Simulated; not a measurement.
# HfS₂: infrared lines

HfS₂ in the trigonal space group P3̄m1, with a = 3.650 Å and c = 6.860 Å. Zone-centre modes computed with PBE, with spin–orbit coupling by linear response (a plane-wave cutoff of 420 eV and 9 × 9 × 4 k-points), at the computed lattice constants. Each line is drawn with a width of 12 cm⁻¹, chosen for the plot; the lines are those of transverse modes, and the longitudinal ones of polar modes lie higher.

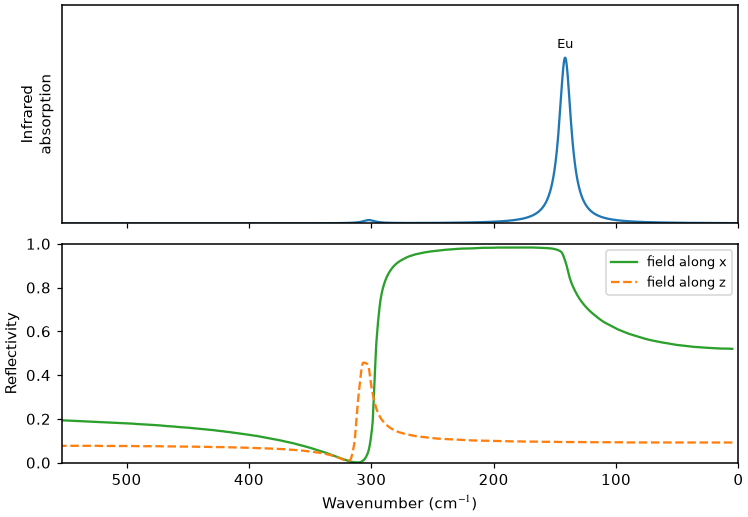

The primitive cell has three atoms, so there are 6 optical modes at the zone centre; they fall on four frequencies. In the infrared spectrum the Eu mode at 141.6 cm⁻¹ stands out. With the field along x more than 80 % of the light is reflected from about 135 to 290 cm⁻¹: the reststrahlen band. The reflectivity treats each mode as an oscillator whose damping is assumed to be 2 % of its frequency.

Its layers are held together partly by dispersion forces, which PBE leaves out, so spacings and soft modes between them are uncertain.

Cost of the run (DFPT phonons, PBE, spin-orbit, HfS2, 3 atoms, k-mesh 9×9×4, cutoff 420 eV): 7.4 min of wall time on 4 threads of Arm Neoverse V1, shared host.
